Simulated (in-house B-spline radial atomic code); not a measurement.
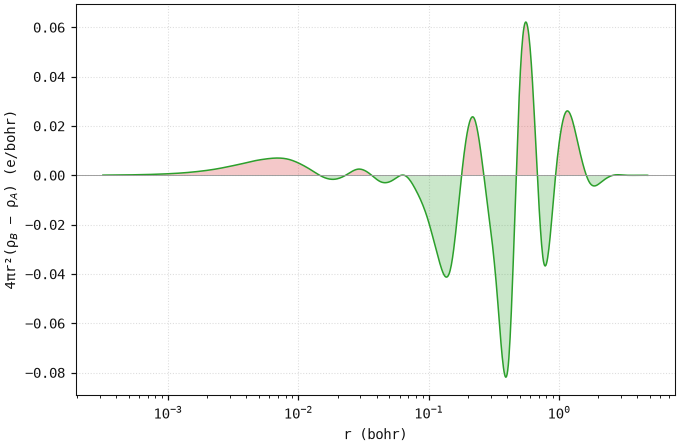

Eu⁹⁺ (Z = 63, 54 electrons) in [Kr] 4d10 4f5 5s2 5p1 (high spin) was computed by two methods: B97-1; LC-wPBE. Both runs are non-relativistic, spin-polarised and spherical. Computed with an in-house B-spline radial code.

The plot shows the radial density of run B less that of run A; on the logarithmic r axis, areas aren't charges.

A is B97-1 and B is LC-wPBE.

Where does the charge move between the methods?

B holds 0.020 electrons more than A where the difference is positive (most at r = 0.56 bohr) and as many fewer where it is negative (most at r = 0.39 bohr), out of 54 electrons.

Time and hardware: of two timed runs behind this, the shorter took 0.44 s of wall time and the longer 1.3 s, on one thread (processor not recorded).
